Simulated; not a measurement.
## Run report: SnH₃F, single-point calculation

The run: single-point calculation of SnH₃F. Method and program: RHF-MP2, frozen core/def2-QZVPP.

The geometry comes from this level: PBE0-D4/def2-TZVP.

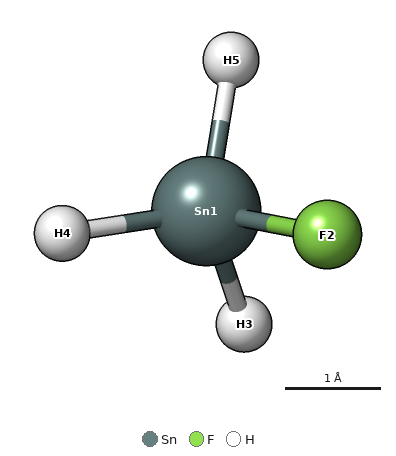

*The structure as given in the input (ball-and-stick view, seen at a tilt; atoms are numbered from 1 in the order of the input). Sticks mark near contacts.*

Bond lengths as drawn: F–Sn 1.93 Å and H–Sn 1.70 Å.

## Input
```yaml
crystal:
  periodic: [false, false, false]
  atoms:
    - {symbol: Sn, position_ang: [-0.975745, -1.062861, 0.044994]}
    - {symbol: F, position_ang: [0.602909, -0.899356, 1.135746]}
    - {symbol: H, position_ang: [-0.389537, -1.376451, -1.520385]}
    - {symbol: H, position_ang: [-1.839451, -2.360008, 0.725792]}
    - {symbol: H, position_ang: [-1.762267, 0.437634, 0.194461]}
basis:
  gaussian: {orbitals: "def2-QZVPP.json"}
correlation: {method: mp2}
```

Run on 4 threads of Arm Neoverse V1, 23 GiB of memory available, shared host.

Launch command:
```bash
dft run in.yaml --threads 4 --pin off --events-out ev --progress --plain --max-ram 9574MiB
```

## What the program printed
```
Functional definition: HF
  name "HF"
  cite "Fock, Z. Phys. 61, 126 (1930) doi:10.1007/BF01340294"
  parent pbe
  exchange = exact_x
  correlation = 0
1401 factors; integrals over basis functions are off by at most 8.3e-4 eV
mean field evaluation 1: about -8558.5211 eV, gradient 3.2e1 eV
mean field evaluation 2: about -8558.5627 eV, gradient 3.2e1 eV
mean field evaluation 4: about -8560.5653 eV, gradient 1.8e0 eV
mean field evaluation 8: about -8560.5859 eV, gradient 1.0e-1 eV
mean field -8560.58591055 eV, -314.5957296391 hartree, gradient 1.3e-6 eV, S^2 0.000000; 0 other end points of the search recorded, 0 dependent functions left out
5 core orbitals not correlated: weight in the atoms' cores, before any rotation towards them, 1.000 or more for the frozen orbitals, at most 0.000 for the correlated occupied ones
reference -8560.58591055 eV, -314.5957296391 hartree; 12, 12 occupied and 212, 212 virtual orbitals, 1401 factors
second order -22.49868455 eV of doubles, -0.00000000 eV of singles
Total energy: -8583.08459510 eV, -315.4225410461 hartree
```

## Key numbers

| quantity | value |
| --- | --- |
| outcome | converged |
| total energy | −8583.0846 eV |
| mean-field energy | −8560.5859 eV |
| SCF solution under orbital rotations | stable |
| wall time | 2.6 s (CPU time 9.1 s) |
| peak memory | 0.53 GiB |
